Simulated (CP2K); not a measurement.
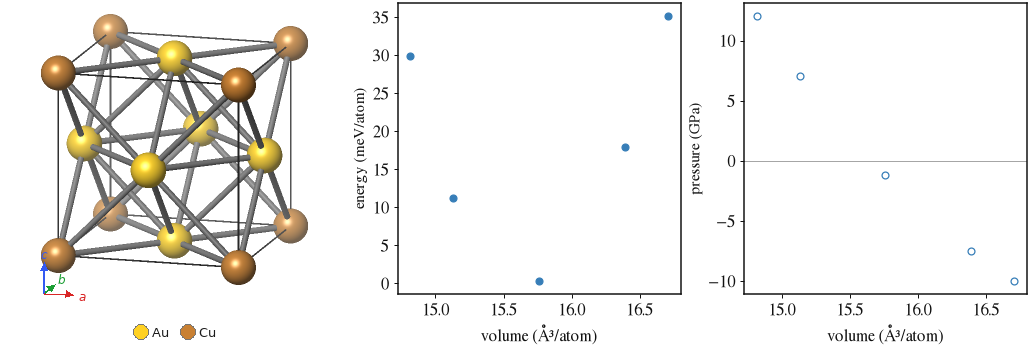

The picture above shows the energy and pressure against volume for CuAu₃, space group Pm-3m (No. 221). The conventional cell is drawn beside the plot.

Cell as given: a = 3.980 Å, b = 3.980 Å, c = 3.980 Å, α = 90.00°, β = 90.00°, γ = 90.00°; 4 atoms.

Method: DFT in Gaussian orbitals with a plane-wave density, no spin polarisation; energies at scaled volumes of the given cell, shape and fractions fixed, counted from the fit's minimum, third-order Birch-Murnaghan fit (CP2K 2026.2). Level: LDA.

| setting | value |
| --- | --- |
| k mesh | 7×7×7 |
| occupations | Fermi–Dirac |
| smearing width | 0.05 eV |
| potentials | GTH PADE with UZH TZVP basis |
| density cutoff | 6803 eV |
| program settings | ngrids 4, basis sets Au TZVP-MOLOPT-PBE-GTH-q11, basis sets Cu TZVP-MOLOPT-PBE-GTH-q11, cutoff ry 500 Ry, rel cutoff ry 60 Ry |

The points at volume 15.45 Å³/atom and 16.08 Å³/atom are left out of the plot. What values does the calculation give there?

```tsv
volume (Å³/atom)	energy (meV/atom)	pressure (GPa)
15.45	1.76	2.66
16.08	6.07	-4.55
```

Note: spin-orbit coupling left out, heavy elements.

A run of the LDA equation of state behind this (4 atoms in its input) took 9.3 min of wall time on 2 threads of Arm Neoverse V1. The host was shared, so the time is rough.
